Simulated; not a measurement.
# Relaxation around Ru on the Al site in AlH₃

Ru on the Al site in AlH₃, a crystal with space group Fd3̄m: charge state −1, in a supercell of 64 atoms whose total spin moment was set to 2 μB. The atoms were relaxed with r²SCAN.

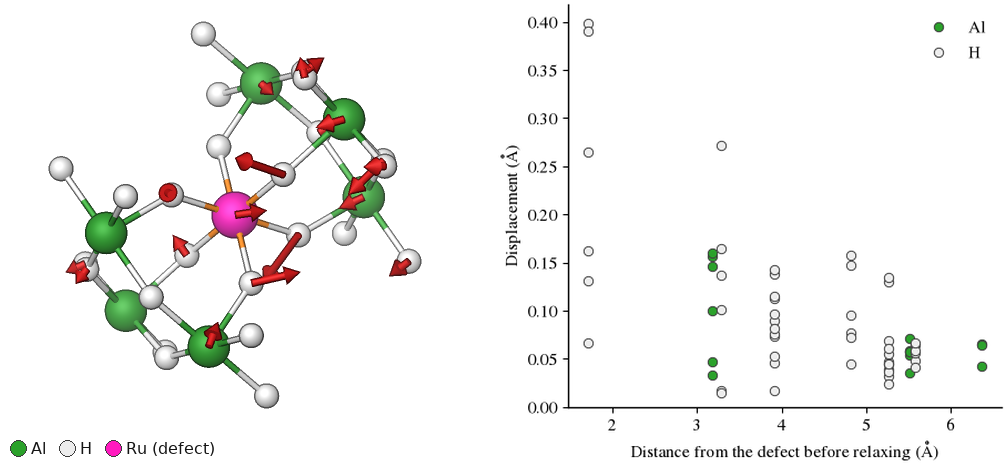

Left: the surroundings of the defect before relaxing, with arrows 4 times as long as the displacements. Right: how far each other atom moves.

The nearest neighbours of the Ru atom are six H. Their distance from it grows from 1.71 to 1.75 Å on average. They don't all do so alike: afterwards they lie between 1.69 and 1.82 Å away. Most of their motion is sideways. Ru itself leaves the site's centre by 0.17 Å. The largest displacement of another atom is 0.40 Å; beyond 4.5 Å, half the shortest distance between a defect and its periodic image, no atom moves by more than 0.16 Å.

Measured cost: 4 min on 4 threads of Arm Neoverse V2, shared host (relaxation of atoms, r2SCAN, spin-polarised, Al15H48Ru, 64 atoms, charge -1, k-mesh 1×1×1, cutoff 500 eV).
